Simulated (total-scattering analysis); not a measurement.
# Simulated diffraction from amorphous Zn₅₀S₂₅Se₂₅

The sample is amorphous Zn₅₀S₂₅Se₂₅ at 300 K, 800 atoms in a periodic box. The method: classical molecular dynamics, Stillinger-Weber II-VI potential (Zhou et al., Phys. Rev. B 88, 085309 (2013)). The density is 4.48 g/cm³. All curves are averages over 8.4 ps. How it was made: 800 atoms placed at random at 4.56 g/cm³, melted at 2600 K for 8 ps, cooled at 50 K/ps. So fast a quench leaves no time for crystals.

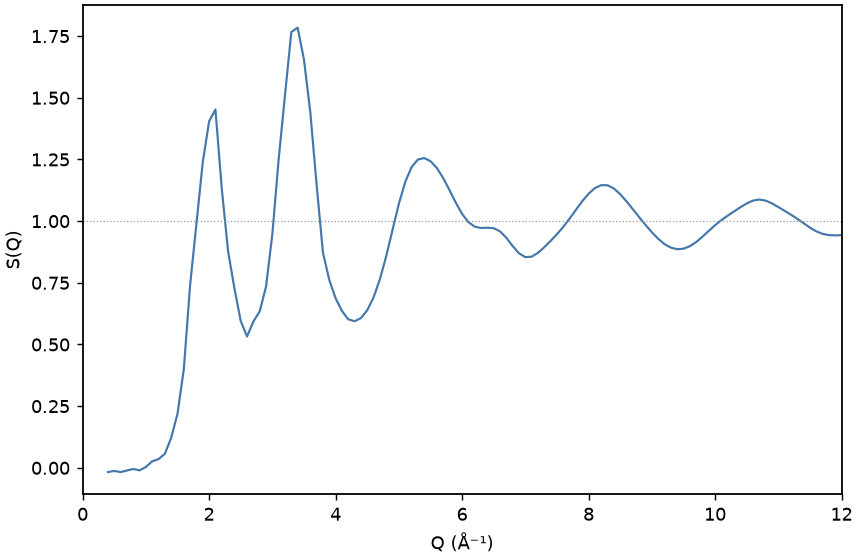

S(Q) has its highest peak at Q = 3.36 Å⁻¹, where it reaches about 1.8. The neutron curve nearly falls on the X-ray one that is drawn, because the pairs have nearly the same weights for both. A smaller peak comes before it, at 2.1 Å⁻¹. Further peaks follow at 5.4 and 8.2 Å⁻¹, lower and lower as S(Q) settles to 1.

Cost of the run (LAMMPS, dynamics of 91800 steps in all, Zn2SeS, 800 atoms): 1.9 min of wall time on 1 thread of AMD EPYC 9R45 (Zen 5), shared host.
